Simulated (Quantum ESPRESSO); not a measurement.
# Magnetic state of InNi2SbO6 from several starts

Does InNi2SbO6 prefer parallel or opposed moments?

Calculated with Quantum ESPRESSO 7.5; PBEsol; plane waves with GBRV 1.5 PBEsol potentials, no spin-orbit coupling.

Experimental background.

“Spin and Dipole Ordering in Ni2InSbO6 and Ni2ScSbO6 with corundum-related structure” (2013, arxiv:1304.0474) reports for Ni2InSbO6, trigonal corundum-related Ni3TeO6 type, by neutron powder diffraction (solid state reaction powder, 1.7 K): moment (ordered Ni moment, helical model, equal on both Ni sites) 1.89 ± 0.05 μB [refined within an incommensurate spiral model; moment direction in the basal plane not …].

Report form: the programs' logs are mostly left out.

### 1. The structure

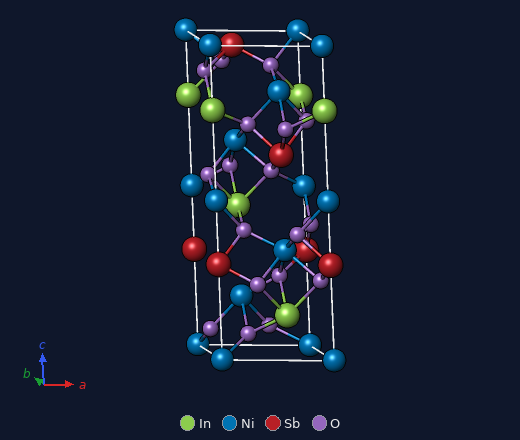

The cell as given, slightly off an axis (indium green, nickel blue, antimony red, oxygen purple). This picture shows the conventional cell, with its axes. Bonds to atoms that aren't drawn are left out. Some periodic images of atoms are drawn too.

Coordinates:

```cif
data_structure
_symmetry_space_group_name_H-M 'P 1'
_symmetry_Int_Tables_number 1
_cell_length_a 5.6432
_cell_length_b 5.6432
_cell_length_c 5.6432
_cell_angle_alpha 55.858
_cell_angle_beta 55.858
_cell_angle_gamma 55.858
_cell_volume 114.87
loop_
_atom_site_label
_atom_site_type_symbol
_atom_site_fract_x
_atom_site_fract_y
_atom_site_fract_z
_atom_site_occupancy
In1 In 0.20568 0.20568 0.20568 1
Ni2 Ni 0.99837 0.99837 0.99837 1
Ni3 Ni 0.49317 0.49317 0.49317 1
Sb4 Sb 0.69595 0.69595 0.69595 1
O5 O 0.78646 0.08386 0.41287 1
O6 O 0.08386 0.41287 0.78646 1
O7 O 0.41287 0.78646 0.08386 1
O8 O 0.30214 0.88285 0.61504 1
O9 O 0.88285 0.61504 0.30214 1
O10 O 0.61504 0.30214 0.88285 1
```

The cell comes from Materials Project 2023-11-01, a database of computed structures, and need not be the stable phase.

### 2. Run 1 (ferro ++)

The signs are those of the starting moments on the seeded atoms, the atoms that are given a moment.

pw.in reads:

```
&CONTROL
  calculation = 'scf'
  prefix = 'pwscf'
  outdir = './tmp'
  pseudo_dir = './pseudo'
  disk_io = 'nowf'
/
&SYSTEM
  ibrav = 0
  nat = 10
  ntyp = 4
  ecutwfc = 40
  ecutrho = 280
  nbnd = 66
  occupations = 'smearing'
  smearing = 'fd'
  degauss = 0.00367493
  nspin = 2
  starting_magnetization(1) = 0
  starting_magnetization(2) = 0.1111
  starting_magnetization(3) = 0
  starting_magnetization(4) = 0
/
&ELECTRONS
  conv_thr = 2d-08
  electron_maxstep = 150
  mixing_beta = 0.3
/
ATOMIC_SPECIES
In    114.8180 in_pbesol_v1.4.uspp.F.UPF
Ni     58.6934 ni_pbesol_v1.4.uspp.F.UPF
Sb    121.7600 sb_pbesol_v1.4.uspp.F.UPF
O      15.9990 o_pbesol_v1.2.uspp.F.UPF
CELL_PARAMETERS angstrom
   2.6431540372    1.5260256949    4.7466677741
  -2.6431540372    1.5260256949    4.7466677741
   0.0000000000   -3.0520513898    4.7466677741
ATOMIC_POSITIONS crystal
In      0.2056830000    0.2056830000    0.2056830000
Ni      0.9983680000    0.9983680000    0.9983680000
Ni      0.4931743300    0.4931743300    0.4931743300
Sb      0.6959510000    0.6959510000    0.6959510000
O       0.7864580000    0.0838620000    0.4128670000
O       0.0838620000    0.4128670000    0.7864580000
O       0.4128670000    0.7864580000    0.0838620000
O       0.3021400000    0.8828500000    0.6150450000
O       0.8828500000    0.6150450000    0.3021400000
O       0.6150450000    0.3021400000    0.8828500000
K_POINTS automatic
6 6 6 0 0 0
```

On the command line:

```bash
$ OMP_NUM_THREADS=1 mpirun -n 4 pw.x -nk 4 -in pw.in > pw.out
```

Wall time 3.2 min (4 MPI ranks of Arm Neoverse V2, shared host); peak memory 0.99 GiB; 13 min of CPU time.

Spin moment in the atom's sphere by atom:

| atom | spin moment in the atom's sphere (μB) |
| --- | --- |
| In1 | 0.00 |
| Ni2 | 1.56 |
| Ni3 | 1.53 |
| Sb4 | 0.00 |
| O5 | 0.13 |
| O6 | 0.13 |
| O7 | 0.13 |
| O8 | 0.14 |
| O9 | 0.14 |
| O10 | 0.14 |

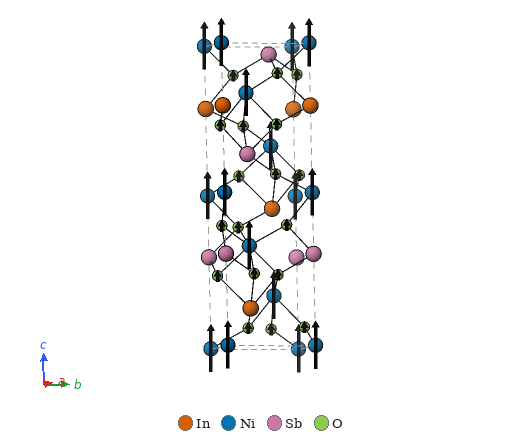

Spin moment in the atom's sphere as arrows, the longest 1.56 μB. Up and down stand for the sign. Arrows give size and sign along the axis of quantisation, drawn up and down the page. Each arrow also spans its atom, so small moments look longer than they are. Bonds to atoms that aren't drawn are left out. Some periodic images of atoms are drawn too.

This step gave:

| Property | Result |
| --- | --- |
| smearing term TS | 0.001978 eV |
| magnetization | 3.995 μB |
| absolute magnetization | 4.117 μB |
| final state | ferromagnetic |

### 3. Run 2, typed as antiferro +−

pw.in: that of step 2 with these lines changed.

```diff
@@ -10,6 +10,6 @@
   nat = 10
-  ntyp = 4
+  ntyp = 5
   ecutwfc = 40
   ecutrho = 280
-  nbnd = 66
+  nbnd = 64
   occupations = 'smearing'
@@ -20,4 +20,5 @@
   starting_magnetization(2) = 0.1111
-  starting_magnetization(3) = 0
+  starting_magnetization(3) = -0.1111
   starting_magnetization(4) = 0
+  starting_magnetization(5) = 0
 /
@@ -30,3 +31,4 @@
 In    114.8180 in_pbesol_v1.4.uspp.F.UPF
-Ni     58.6934 ni_pbesol_v1.4.uspp.F.UPF
+Ni1    58.6934 ni_pbesol_v1.4.uspp.F.UPF
+Ni2    58.6934 ni_pbesol_v1.4.uspp.F.UPF
 Sb    121.7600 sb_pbesol_v1.4.uspp.F.UPF
@@ -39,4 +41,4 @@
 In      0.2056830000    0.2056830000    0.2056830000
-Ni      0.9983680000    0.9983680000    0.9983680000
-Ni      0.4931743300    0.4931743300    0.4931743300
+Ni1     0.9983680000    0.9983680000    0.9983680000
+Ni2     0.4931743300    0.4931743300    0.4931743300
 Sb      0.6959510000    0.6959510000    0.6959510000
```

Run time: 3 min. Hardware: 4 MPI ranks; peak memory 0.95 GiB.

Spin moment in the atom's sphere by atom:

| atom | spin moment in the atom's sphere (μB) |
| --- | --- |
| In1 | 0.00 |
| Ni2 | 1.42 |
| Ni3 | -1.44 |
| Sb4 | 0.00 |
| O5 | 0.01 |
| O6 | 0.01 |
| O7 | 0.01 |
| O8 | -0.01 |
| O9 | -0.01 |
| O10 | -0.01 |

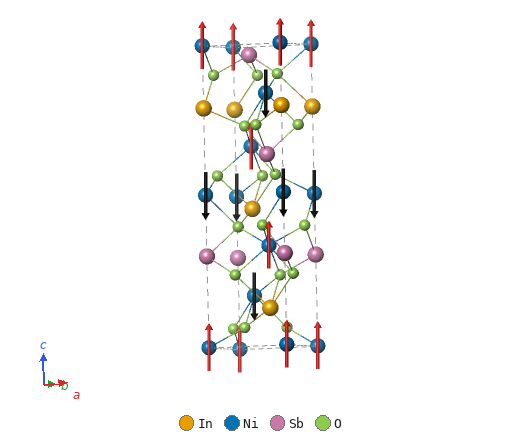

Spin moment in the atom's sphere as arrows, the longest 1.44 μB. Up and down stand for the sign. Arrows give size and sign along the axis of quantisation, drawn up and down the page. The two directions have two colours. Bonds to atoms that aren't drawn are left out. Some periodic images of atoms are drawn too.

This step gave:

| Quantity | Value |
| --- | --- |
| smearing term TS | 0.002601 eV |
| magnetization | 0 μB |
| absolute magnetization | 3.429 μB |
| final state | antiferromagnetic |

### 4. Ranking

An order is kept where moments of 0.15 μB or more survive with the typed signs; meshes match where a doubled cell samples the same k points as the first cell.

Orders:

| start | final state | typed order kept | energy over the lowest (meV a seeded atom) | largest site moment (μB) | net moment (μB a cell of the first run) | mesh matched | CPU time (s) |
| --- | --- | --- | --- | --- | --- | --- | --- |
| ferro ++ | ferromagnetic | yes | 63.37 | 1.56 | 3.995 | yes | 773 |
| antiferro +- | antiferromagnetic | yes | 0 | 1.437 | 9.71e-4 | yes | 715.2 |

### 5. The lowest state again, with its states saved

pw.in: that of step 3 with these lines changed.

```diff
@@ -5,3 +5,3 @@
   pseudo_dir = './pseudo'
-  disk_io = 'nowf'
+  disk_io = 'low'
 /
@@ -9,2 +9,3 @@
   ibrav = 0
+  celldm(1) = 8
   nat = 10
@@ -13,3 +14,3 @@
   ecutrho = 280
-  nbnd = 64
+  nbnd = 68
   occupations = 'smearing'
@@ -35,6 +36,6 @@
 O      15.9990 o_pbesol_v1.2.uspp.F.UPF
-CELL_PARAMETERS angstrom
-   2.6431540372    1.5260256949    4.7466677741
-  -2.6431540372    1.5260256949    4.7466677741
-   0.0000000000   -3.0520513898    4.7466677741
+CELL_PARAMETERS alat
+   0.6243546544384    0.3604713278128    1.1212377622045
+  -0.6243546544384    0.3604713278128    1.1212377622045
+   0.0000000000000   -0.7209426556257    1.1212377622045
 ATOMIC_POSITIONS crystal
```

Wall time 3.3 min (4 MPI ranks); peak memory 0.96 GiB.

Read from the output:

| Quantity | Value |
| --- | --- |
| smearing term TS | 0.002602 eV |
| magnetization | 0 μB |
| absolute magnetization | 3.429 μB |
| final state | antiferromagnetic |
| largest moment | 1.437 μB |

### 6. Löwdin moments

projwfc.x projects the saved states on orthogonalised atomic orbitals of the pseudopotential files.

Wall time 4 s (4 MPI ranks); peak memory 0.35 GiB.

```
atom  moment in the sphere (μB)  Löwdin moment (μB)  Löwdin charge (e)
 In1                      0.002               0.003             11.809
 Ni2                      1.424               1.425             17.824
 Ni3                     -1.437              -1.441             17.803
 Sb4                     -0.001               0.000             12.858
  O5                      0.009               0.010              6.570
  O6                      0.009               0.010              6.570
  O7                      0.009               0.010              6.570
  O8                     -0.005              -0.005              6.553
  O9                     -0.005              -0.005              6.553
 O10                     -0.005              -0.005              6.553
```

### 7. Outcome

```
lowest state found      : antiferromagnetic (from antiferro +-)
largest site moment     : 1.44 μB
next state with moments : ferromagnetic, 63.4 meV a seeded atom higher
```

In words: The largest moment reads 1.44 μB in the sphere and 1.44 μB by Löwdin projection; a site moment hangs on how space is shared out. Only these 2 starts were compared; other wavevectors, canted and longer-period orders were not. A computed site moment is spin alone and hangs on the region that is counted: the program's spheres do not touch and miss the tail of the moment. Measured moments hold any orbital part as well, and belong to the order of the sample, which need not be the order of this run. No Hubbard term acts here. In such compounds local and semilocal functionals without one often delocalise the d electrons, and can shrink or lose moments and miss the size, sign and order of the couplings.

Computed beside measured:

| quantity | measured | in the sphere | Löwdin |
| --- | --- | --- | --- |
| moment (Ni) (μB) | 1.89 | 1.44 (-24.0 %) | 1.44 (-23.7 %) |

Measured values from arxiv:1304.0474 (2013).

**Verdict.** For the moment, of the levels listed nearest comes Löwdin (-23.7 %) and farthest in the sphere (-24.0 %). No cell relaxation is part of this session.

[Logs and program files are shortened in this print: banners, set-up blocks, solver, clock and traceback lines can be left out without a mark of their own.]

[Logs are printed without paths, hosts, clocks, repeated set-up lines and the standing remarks that a program may print on its own settings, such as how far it seeks lower states.]

[Hosts, paths, dates, database ids (printed as entryN), source tags and the programs' standing remarks are cut or masked in the printed files.]

[Where a cell is said to come from a database of computed structures, the database is the Materials Project.]
